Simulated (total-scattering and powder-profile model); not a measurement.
# Pair distribution function of CaTi₂O₄

CaTi₂O₄, orthorhombic, space group Cmcm (No. 63), with a = 3.136 Å, b = 9.727 Å and c = 9.976 Å. Total scattering of X-rays by this structure would give the G(r) below, computed and cut at Q = 27 Å⁻¹.

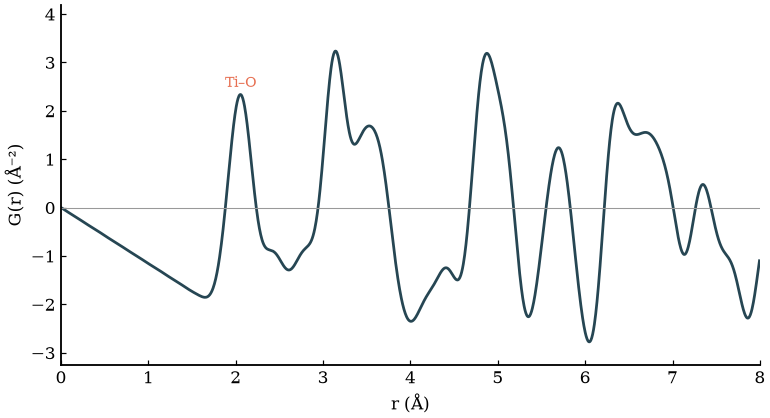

Ti–O pairs make the first peak, at 2.05 Å. In the structure Ti has six O neighbours at 1.95 to 2.09 Å. Ca–O pairs at 2.32 Å lie under the same peak or beside it. Next come Ca–O pairs at 2.46 Å and O–O pairs at 2.55 Å. With X-rays a pair counts by the product of its electrons: Ti–Ti weighs 7.6 times as much as O–O. Below the first distance there are no pairs, so G(r) falls along −4πρ₀r, here with ρ₀ = 0.092 atoms/Å³.

| pair | distance (Å) | neighbours per first atom |
| --- | --- | --- |
| Ti–O | 1.95 to 2.09 | 6 |
| Ca–O | 2.32 | 2 |
| Ca–O | 2.46 | 4 |
| O–O | 2.55 | 1 |
| Ca–O | 2.74 | 2 |
| O–O | 2.75 | 1 |
| Ti–Ti | 2.77 | 1 |
